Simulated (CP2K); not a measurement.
## NEXAFS of ethyl trifluoroacetate from linear-response TDDFT

Aim: the absorption lines of gas-phase ethyl trifluoroacetate (C K edge), atom by atom, and how they depend on functional, basis and the core-level correction. Measured (electron yield versus photon energy, reported in Influence of Selective Carbon 1s Excitation on Auger–Meitner Decay in the ESCA Molecule, pmc:11057383, 2024): COO carbon 1s → π* (here C4 (bonded to C and 2 O)) at 288.3 eV and CF3 carbon 1s → π* (here C6 (bonded to C and 3 F)) at 293.3 eV.

Calculated with CP2K 2026.2; linear-response TDDFT with core-valence separation, all-electron GAPW.

## (1) The structure

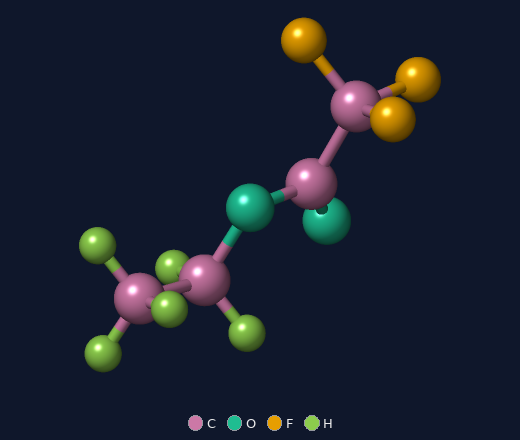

The starting structure, seen from a free direction (carbon pink, oxygen teal, fluorine orange, hydrogen green).

Bond lengths: C1–C2 1.516 Å, C2–O3 1.433 Å, O3–C4 1.372 Å, C4–O5 1.228 Å, C4–C6 1.528 Å, C6–F7 1.364 Å, C6–F8 1.363 Å, C6–F9 1.364 Å, C1–H10 1.094 Å, C1–H11 1.095 Å, C1–H12 1.095 Å, C2–H13 1.096 Å, C2–H14 1.096 Å. Angles: C1–C2–O3 108.2°, C1–C2–H13 109.7°, C1–C2–H14 109.7°, O3–C2–H13 109.7°, O3–C2–H14 109.7°, H13–C2–H14 109.8°, C2–C1–H10 110.9°, C2–C1–H11 110.6°, C2–C1–H12 110.6°, H10–C1–H11 108.9°, H10–C1–H12 108.9°, H11–C1–H12 106.9°, C2–O3–C4 114.5°, O3–C4–O5 123.7°.

## (2) Geometry

The start structure is a rough guess, built from the bonding pattern.

Input file run.inp:

```
&GLOBAL
  PROJECT mol
  RUN_TYPE GEO_OPT
  PRINT_LEVEL LOW
  PREFERRED_DIAG_LIBRARY SCALAPACK
&END GLOBAL
&MOTION
  &GEO_OPT
    OPTIMIZER BFGS
    MAX_ITER 60
    MAX_FORCE 6.0E-4
    MAX_DR 6.0E-3
    RMS_DR 3.0E-3
  &END GEO_OPT
&END MOTION
&FORCE_EVAL
  &DFT
    BASIS_SET_FILE_NAME BASIS_MOLOPT_UZH
    POTENTIAL_FILE_NAME POTENTIAL_UZH
    CHARGE 0
    &MGRID
      CUTOFF 320
      REL_CUTOFF 40
    &END MGRID
    &SCF
      EPS_SCF 1.0E-6
      MAX_SCF 60
    &END SCF
    &XC
      &XC_FUNCTIONAL PBE
      &END XC_FUNCTIONAL
    &END XC
  &END DFT
  &SUBSYS
    &CELL
      ABC 14 14 14
      PERIODIC XYZ
    &END CELL
    &TOPOLOGY
      &CENTER_COORDINATES
      &END CENTER_COORDINATES
    &END TOPOLOGY
    &COORD
      C    -2.315900    0.342700    0.161500
      C    -1.126400   -0.480600   -0.292800
      O     0.068800    0.197400    0.114300
      C     1.231900   -0.440800   -0.234100
      O     1.267900   -1.505600   -0.844500
      C     2.444800    0.357100    0.241900
      F     2.485900    1.609500   -0.297300
      F     3.632000   -0.231600   -0.076000
      F     2.455600    0.526300    1.595500
      H    -3.255400   -0.136500   -0.127700
      H    -2.303700    0.470000    1.249000
      H    -2.280600    1.345500   -0.276900
      H    -1.140700   -0.580800   -1.383800
      H    -1.164300   -1.472700    0.170700
    &END COORD
    &KIND C
      BASIS_SET TZV2P-MOLOPT-PBE-GTH-q4
      POTENTIAL GTH-PBE-q4
    &END KIND
    &KIND O
      BASIS_SET TZV2P-MOLOPT-PBE-GTH-q6
      POTENTIAL GTH-PBE-q6
    &END KIND
    &KIND F
      BASIS_SET TZV2P-MOLOPT-PBE-GTH-q7
      POTENTIAL GTH-PBE-q7
    &END KIND
    &KIND H
      BASIS_SET TZV2P-MOLOPT-PBE-GTH-q1
      POTENTIAL GTH-PBE-q1
    &END KIND
  &END SUBSYS
&END FORCE_EVAL
```

On the command line:

```sh
$ OMP_NUM_THREADS=2 cp2k.psmp -i run.inp -o run.out
```

Numbers of over 12 decimals in the logs are rounded to 6 here.

The program printed:

```text
 [... set-up and first SCF ...]
    17 DIIS/Diag.  0.17E-05    1.8     0.00000076      -130.5114227071 -6.85E-12
  *** SCF run converged in    17 steps ***
  Electronic density on regular grids:        -53.9999997765        0.0000002235
  Core density on regular grids:               53.9999999978       -0.0000000022
  Total charge density on r-space grids:        0.0000002213
  Total charge density g-space grids:           0.0000002213
  Overlap energy of the core charge distribution:               1.72148e-06
[...]
Total charge density on r-space grids:        0.0000014535
  Total charge density g-space grids:           0.0000014535
  Overlap energy of the core charge distribution:               1.7369e-06
  Self energy of the core charge distribution:               -336.501555
  Core Hamiltonian energy:                                     97.049901
  Hartree energy:                                             138.628656
  Exchange-correlation energy:                                -29.693685
  Total energy:                                              -130.516681
 ENERGY| Total FORCE_EVAL ( QS ) energy [hartree]           -130.516681
```

Elapsed: 9.7 min, on 2 threads of Arm Neoverse V1, shared host; peak memory 1.6 GiB.

The optimisation converged. Bond lengths (Å): C1–C2 1.511, C2–O3 1.475, O3–C4 1.349, C4–O5 1.215, C4–C6 1.559, C6–F7 1.369, C6–F8 1.351, C6–F9 1.365, C–H 1.097 to 1.099.

## (3) C K edge, PBEh(45%), aug-cc-pVDZ

One atom of each bonding pattern is excited: C1 (bonded to C and 3 H), C2 (bonded to C, O and 2 H), C4 (bonded to C and 2 O) and C6 (bonded to C and 3 F).

Input file run.inp:

```
&GLOBAL
  PROJECT mol
  RUN_TYPE ENERGY
  PRINT_LEVEL LOW
  PREFERRED_DIAG_LIBRARY SCALAPACK
&END GLOBAL
&FORCE_EVAL
  &DFT
    BASIS_SET_FILE_NAME EMSL_BASIS_SETS
    POTENTIAL_FILE_NAME POTENTIAL
    AUTO_BASIS RI_XAS MEDIUM
    CHARGE 0
    &MGRID
      CUTOFF 300
      REL_CUTOFF 50
      NGRIDS 5
    &END MGRID
    &QS
      METHOD GAPW
    &END QS
    &POISSON
      PERIODIC NONE
      PSOLVER WAVELET
    &END POISSON
    &SCF
      SCF_GUESS ATOMIC
      EPS_SCF 1.0E-07
      MAX_SCF 60
    &END SCF
    &XC
      &XC_FUNCTIONAL
        &HYB_GGA_XC_PBEH
          _BETA 0.45
        &END HYB_GGA_XC_PBEH
      &END XC_FUNCTIONAL
      &HF
        FRACTION 0.45
        &MEMORY
          MAX_MEMORY 3600
        &END MEMORY
      &END HF
    &END XC
    &XAS_TDP
      &DONOR_STATES
        DEFINE_EXCITED BY_INDEX
        ATOM_LIST 1 2 4 6
        STATE_TYPES 1s 1s 1s 1s
        N_SEARCH 9
        LOCALIZE
      &END DONOR_STATES
      TAMM_DANCOFF T
      N_EXCITED 30
      GRID C 150 200
      &KERNEL
        RI_REGION 3
        &XC_FUNCTIONAL
          &HYB_GGA_XC_PBEH
            _BETA 0.45
          &END HYB_GGA_XC_PBEH
        &END XC_FUNCTIONAL
        &EXACT_EXCHANGE
          FRACTION 0.45
        &END EXACT_EXCHANGE
      &END KERNEL
    &END XAS_TDP
    &LOCALIZE
    &END LOCALIZE
  &END DFT
  &SUBSYS
    &CELL
      ABC 15 15 15
      PERIODIC NONE
    &END CELL
    &TOPOLOGY
      &CENTER_COORDINATES
      &END CENTER_COORDINATES
    &END TOPOLOGY
    &COORD
      C    -2.312911    0.367157    0.183847
      C    -1.151063   -0.475619   -0.289342
      O     0.097144    0.205102    0.104404
      C     1.220944   -0.452847   -0.247551
      O     1.307094   -1.509647   -0.840719
      C     2.457845    0.364123    0.236358
      F     2.448269    1.614050   -0.321869
      F     3.617401   -0.242073   -0.101509
      F     2.446165    0.485291    1.596196
      H    -3.251194   -0.124707   -0.108225
      H    -2.310174    0.476485    1.275461
      H    -2.294821    1.365347   -0.271045
      H    -1.133221   -0.597289   -1.380368
      H    -1.141478   -1.475374    0.164362
    &END COORD
    &KIND C
      BASIS_SET aug-cc-pVDZ
      POTENTIAL ALL
    &END KIND
    &KIND O
      BASIS_SET aug-cc-pVDZ
      POTENTIAL ALL
    &END KIND
    &KIND F
      BASIS_SET aug-cc-pVDZ
      POTENTIAL ALL
    &END KIND
    &KIND H
      BASIS_SET aug-cc-pVDZ
      POTENTIAL ALL
    &END KIND
  &END SUBSYS
&END FORCE_EVAL
```

The program printed:

```text
[banner, memory and clock lines left out]
 [... set-up lines ...]
 [... banner ...]
 TOTAL NUMBERS AND MAXIMUM NUMBERS
  Total number of            - Atomic kinds:                                   4
                             - Atoms:                                         14
                             - Shell sets:                                    97
                             - Shells:                                       106
                             - Primitive Cartesian functions:                188
                             - Cartesian basis functions:                    270
                             - Spherical basis functions:                    252
  Maximum angular momentum of the orbital basis functions:                     2
 SCF PARAMETERS         Density guess:                                    ATOMIC
                        max_scf:                                              60
                        max_scf_history:                                       0
                        max_diis:                                              4
                        eps_scf:                                        1.00E-07
                        eps_scf_history:                                0.00E+00
                        eps_diis:                                       1.00E-01
                        eps_eigval:                                     1.00E-05
                        level_shift [a.u.]:                             0.000000
                        Mixing method:                           DIRECT_P_MIXING
                        No outer SCF
 Extrapolation method: initial_guess
 Number of electrons:                                                         72
 Number of occupied orbitals:                                                 36
 Number of molecular orbitals:                                                36
 Number of orbital functions:                                                252
 Number of independent orbital functions:                                    252
 SCF WAVEFUNCTION OPTIMIZATION
  Step     Update method      Time    Convergence         Total energy    Change
     1 P_Mix/Diag. 0.40E+00   35.3     0.48949644      -606.7475774785 -6.07E+02
     2 P_Mix/Diag. 0.40E+00    6.3     0.29869845      -605.7518491530  9.96E-01
     3 P_Mix/Diag. 0.40E+00    6.2     0.18372578      -605.3127670600  4.39E-01
     4 P_Mix/Diag. 0.40E+00    6.1     0.11556942      -605.1098442619  2.03E-01
     5 P_Mix/Diag. 0.40E+00    6.1     0.07928921      -605.0105811339  9.93E-02
     6 DIIS/Diag.  0.42E-02    6.1     0.08013912      -604.9593898498  5.12E-02
     7 DIIS/Diag.  0.16E-02    6.2     0.00201725      -604.8951653940  6.42E-02
     8 DIIS/Diag.  0.10E-02    6.1     0.00075285      -604.8951728634 -7.47E-06
     9 DIIS/Diag.  0.82E-03    6.0     0.00066880      -604.8951741624 -1.30E-06
    10 DIIS/Diag.  0.40E-03    6.1     0.00017411      -604.8951751228 -9.60E-07
    11 DIIS/Diag.  0.67E-04    6.2     0.00003801      -604.8951752143 -9.15E-08
    12 DIIS/Diag.  0.31E-04    6.0     0.00000750      -604.8951752190 -4.71E-09
    13 DIIS/Diag.  0.67E-05    6.0     0.00000291      -604.8951752198 -7.89E-10
    14 DIIS/Diag.  0.37E-05    6.3     0.00000187      -604.8951752198 -5.04E-11
    15 DIIS/Diag.  0.28E-05    6.7     0.00000089      -604.8951752198 -8.19E-12
    16 DIIS/Diag.  0.75E-06    6.7     0.00000034      -604.8951752198 -3.07E-12
    17 DIIS/Diag.  0.26E-06    6.3     0.00000008      -604.8951752198 -4.55E-13
  *** SCF run converged in    17 steps ***
  Electronic density on regular grids:        -51.6350396589       20.3649603411
  Core density on regular grids:               72.0000000000        0.0000000000
  Hard and soft densities (Lebedev):         -283.6565070890     -263.2915499097
  Total Rho_soft + Rho1_hard - Rho1_soft      -71.9999968381
  Total charge density (r-space):               0.0000031619
  Total Rho_soft + Rho0_soft (g-space):         0.0000027998
  Overlap energy of the core charge distribution:               5.45228e-06
  Self energy of the core charge distribution:               -583.013766
  Core Hamiltonian energy:                                    -54.384116
  Hartree energy:                                             152.198676
  Exchange-correlation energy:                                -15.674239
  Hartree-Fock Exchange energy:                               -31.068476
  GAPW| Exc from hard and soft atomic rho1:                   -24.712091
  GAPW| local Eh = 1 center integrals:                        -48.241169
  Total energy:                                              -604.895175
  !===========================================================================!
  !                              XAS TDP                                      !
  !    Starting TDDFPT driven X-rays absorption spectroscopy calculations     !
  !===========================================================================!
  # Create and initialize the XAS_TDP environment
 LOCALIZE| The spread relative to a set of orbitals is computed
 LOCALIZE| Orbitals to be localized: Those with index between          1 and        9
 LOCALIZE| Spread defined by the Berry phase operator
 LOCALIZE| Optimal unitary transformation generated by Jacobi algorithm
  XAS_TDP| Reference calculation: Restricted Closed-Shell Kohn-Sham
  XAS_TDP| Tamm-Dancoff Approximation (TDA): On
  XAS_TDP| Transition Dipole Representation: VELOCITY
  XAS_TDP| EPS_PGF_XAS: 1.0E-05 (= EPS_PGF_ORB)
  XAS_TDP| EPS_FILTER: 1.0E-10
  XAS_TDP| Radial Grid(s) Info: Kind,  na,  nr
                                   C, 150, 200
  XAS_TDP| RI Region's Radius:  3.00 Ang
  XAS_TDP| XC Kernel Functional(s) used for the kernel:
 [... set-up lines ...]
  XAS_TDP| Exact Exchange Kernel: Yes
  EXACT_EXCHANGE| Scale: 0.450
  EXACT_EXCHANGE| Potential : Coulomb
  EXACT_EXCHANGE| EPS_SCREENING: 1.0E-08
  XAS_TDP| Overlap matrix occupation:  1.00
  # Localizing core orbitals for better identification
    Spread Functional     sum_in -w_i ln(|z_in|^2)    sum_in w_i(1-|z_in|^2)
                          sum_in w_i(1-|z_in|^2)/n
    Initial Spread (Berry) :                 2.1517467048        2.1329684473
                                             0.2369964941
    Localization by iterative Jacobi rotation
    Localization  for spin   1 converged in      2 iterations
    Spread Functional     sum_in -w_i ln(|z_in|^2)    sum_in w_i(1-|z_in|^2)
                          sum_in w_i(1-|z_in|^2)/n
    Total Spread (Berry) :                   0.6258403491        0.6254338325
                                             0.0694926481
  # Diagonalize localized MOs wrt the KS matrix in the subspace of each excited
    atom for better donor state identification.
  # Assign the relevant subset of the    9  lowest energy MOs to excited atoms
                    Associated    Associated        Distance to   MO spread (Ang^2)
  Spin  MO index    atom index     atom kind    MO center (Ang)   -w_i ln(|z_ij|^2)
     1         6             6             C          1.457E-04           2.751E-02
     1         7             4             C          8.160E-05           2.755E-02
     1         8             2             C          1.082E-04           2.755E-02
     1         9             1             C          6.230E-06           2.757E-02
  # Integrating the xc kernel on the atomic grids ...
      Excited atom, natoms in RI_REGION:
                 1                    8
                 2                   10
                 4                   10
                 6                    7
  # Computing the RI 3-center Coulomb integrals ...
  # Computing the RI 3-center Exchange integrals for batch    1(/   2) of 2 atoms of kind: C
  # Start of calculations for donor state of type 1s for atom   2 of kind C
    The following localized MO(s) have been associated with the donor state(s)
    based on the overlap with the components of a minimal STO basis:
                                             Spin   MO index     overlap(sum)
                                                1          8          0.99221
    The next best overlap for spin 1 is 0.00000 for MO with index    1
    Mulliken population analysis retricted to the associated MO(s) yields:
                                                  Spin  MO index     charge
                                                     1         8      0.992
    Calculations done:
    First singlet XAS excitation energy (eV):                285.019691
  # Start of calculations for donor state of type 1s for atom   4 of kind C
    The following localized MO(s) have been associated with the donor state(s)
    based on the overlap with the components of a minimal STO basis:
                                             Spin   MO index     overlap(sum)
                                                1          7          1.00003
    The next best overlap for spin 1 is 0.00000 for MO with index    1
    Mulliken population analysis retricted to the associated MO(s) yields:
                                                  Spin  MO index     charge
                                                     1         7      1.001
    Calculations done:
    First singlet XAS excitation energy (eV):                283.489690
  # Computing the RI 3-center Exchange integrals for batch    2(/   2) of 2 atoms of kind: C
  # Start of calculations for donor state of type 1s for atom   1 of kind C
    The following localized MO(s) have been associated with the donor state(s)
    based on the overlap with the components of a minimal STO basis:
                                             Spin   MO index     overlap(sum)
                                                1          9          0.99045
    The next best overlap for spin 1 is 0.00000 for MO with index    1
    Mulliken population analysis retricted to the associated MO(s) yields:
                                                  Spin  MO index     charge
                                                     1         9      0.990
    Calculations done:
    First singlet XAS excitation energy (eV):                283.937209
  # Start of calculations for donor state of type 1s for atom   6 of kind C
    The following localized MO(s) have been associated with the donor state(s)
    based on the overlap with the components of a minimal STO basis:
                                             Spin   MO index     overlap(sum)
                                                1          6          0.99802
    The next best overlap for spin 1 is 0.00000 for MO with index    1
    Mulliken population analysis retricted to the associated MO(s) yields:
                                                  Spin  MO index     charge
                                                     1         6      0.998
    Calculations done:
    First singlet XAS excitation energy (eV):                288.890326
  !===========================================================================!
  !     End of TDDFPT driven X-rays absorption spectroscopy calculations      !
  !===========================================================================!
 ENERGY| Total FORCE_EVAL ( QS ) energy [hartree]           -604.895175
```

The job ended after 2.7 min (2 threads; peak memory 3.6 GiB; 4.8 min of CPU time).

252 basis functions. The leading line of an atom is its first one with 35 % of the strongest within 2.5 eV of its lowest line over the strength cut. The first lines with a strength over 0.0015, states within 0.01 eV together:

| atom | energy (eV) | states | strength, one atom |
| --- | --- | --- | --- |
| C1 (bonded to C and 3 H) | 283.94 | 1 | 0.0064 |
|  | 284.73 | 1 | 0.0223 |
|  | 284.76 | 1 | 0.0206 |
|  | 285.16 | 1 | 0.0019 |
|  | 286.03 | 1 | 0.0054 |
|  | 286.27 | 1 | 0.0053 |
|  | 287.14 | 2 | 0.0183 |
| C2 (bonded to C, O and 2 H) | 285.02 | 1 | 0.0617 |
|  | 285.87 | 1 | 0.0078 |
|  | 286.50 | 1 | 0.0249 |
|  | 287.36 | 1 | 0.0018 |
|  | 288.00 | 1 | 0.0059 |
|  | 288.20 | 1 | 0.0057 |
|  | 288.35 | 1 | 0.0072 |
| C4 (bonded to C and 2 O) | 283.49 | 1 | 0.0718 |
|  | 289.03 | 1 | 0.0016 |
|  | 289.74 | 1 | 0.0105 |
|  | 290.02 | 1 | 0.0015 |
|  | 290.06 | 1 | 0.0016 |
|  | 290.28 | 1 | 0.0068 |
|  | 290.67 | 1 | 0.0098 |
| C6 (bonded to C and 3 F) | 288.89 | 1 | 0.0395 |
|  | 290.25 | 1 | 0.0861 |
|  | 291.67 | 1 | 0.0528 |
|  | 292.55 | 1 | 0.0604 |
|  | 292.77 | 1 | 0.0061 |
|  | 293.06 | 1 | 0.0115 |
|  | 293.38 | 1 | 0.0132 |

On this uncorrected scale the thresholds (GW2X ionisation energy less its shift, from the run below) lie at C1 286.3, C2 288.2, C4 290.9 and C6 293.8 eV; lines above them are discretised continuum.

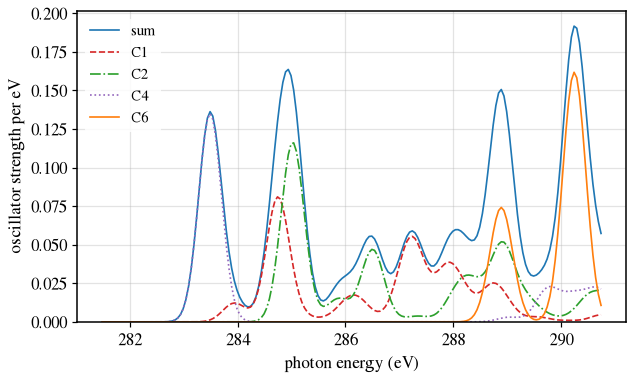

The C K spectrum of all atoms, Gaussian full width 0.5 eV.

[end of part 1 of 3]

[Banner, clock and machine lines of the logs are left out without a mark of their own.]

[Logs are printed without paths, hosts, clocks, repeated set-up lines and the standing remarks that a program may print on its own settings, such as how far it seeks lower states.]

[Hosts, paths, dates, database ids (printed as entryN), source tags and the programs' standing remarks are cut or masked in the printed files.]
